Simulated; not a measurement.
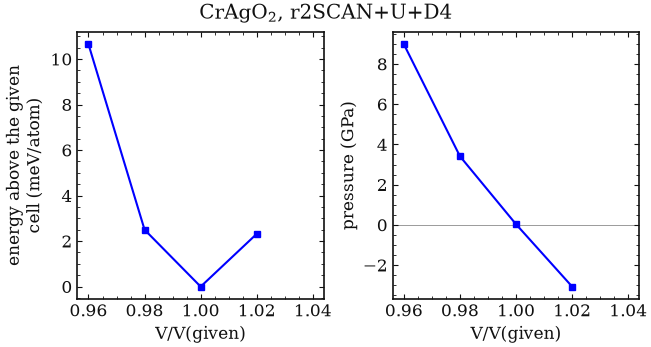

The figure shows the energy above the given cell and pressure against V/V(given) for CrAgO₂, space group R-3m (No. 166).

Cell as given: a = 6.399 Å, b = 6.399 Å, c = 6.399 Å, α = 27.03°, β = 27.03°, γ = 27.03°; 4 atoms.

Method: plane-wave density functional theory, PAW datasets, Gaussian smearing 0.05 eV: equation of state, the given zero-pressure cell scaled in volume with shape and atoms relaxed. Level: r2SCAN with D4, collinear spin. Hubbard U_eff: Cr 1.7 eV. The state reached is ferromagnetic.

exact exchange fraction 0; fraction rule fixed; exchange screening 0 1/Å; wave cutoff 500 eV; k mesh 10×10×10.

V(given) is 11.93 Å³/atom.

The point at V/V(given) 1.04 is left out of the plot. What does the calculation give there?

```csv
V/V(given),energy above the given cell (meV/atom),pressure (GPa)
1.04,8.97,-5.81
```

Limits of the calculation: a switch of the dispersion coefficients is near; state of the open shells carried from another run.

Time and hardware: 5 of the runs behind this (inputs of 4 atoms) needed 34 to 66 s of wall time each (median 49 s), on 4 threads of Arm Neoverse V1. The hosts were shared, so the times are rough. The program was a development build.
